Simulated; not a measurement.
# Lattice vibrations of Mo₂C along high-symmetry lines

Mo₂C in the orthorhombic space group Pbcn, with a = 4.714 Å, b = 5.998 Å and c = 5.175 Å. The plot shows phonons computed with PBEsol from force constants that density-functional perturbation theory gave on 3 × 2 × 3 wavevectors (a plane-wave cutoff of 420 eV and 9 × 6 × 6 k-points), at the computed lattice constants. The density of states beside it is slightly smoothed.

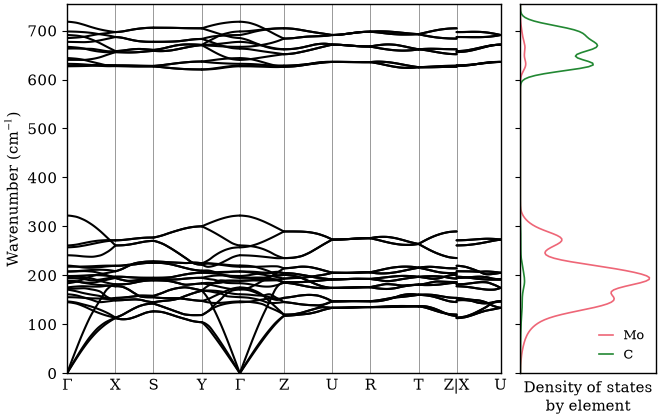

With 12 atoms in the primitive cell there are 36 branches, three of them acoustic. The highest frequency on these lines is 718 cm⁻¹, at Γ. A gap from 322 to 621 cm⁻¹ parts the lower 24 branches from the upper 12. Mo has most of the kinetic energy under the gap (about 95 %), C over it (about 95 %). With these modes the heat capacity at 300 K is 77 % of the Dulong–Petit value.

Run time: 9.6 min on 1 × NVIDIA GB200 (shared by up to 2 runs) with 16 threads of Arm Neoverse V2, shared host (DFPT phonons and electron-phonon coupling, PBEsol, Mo2C, 12 atoms, k-mesh 9×6×6, cutoff 420 eV, q-mesh 3×2×3, dense mesh 12×8×12).
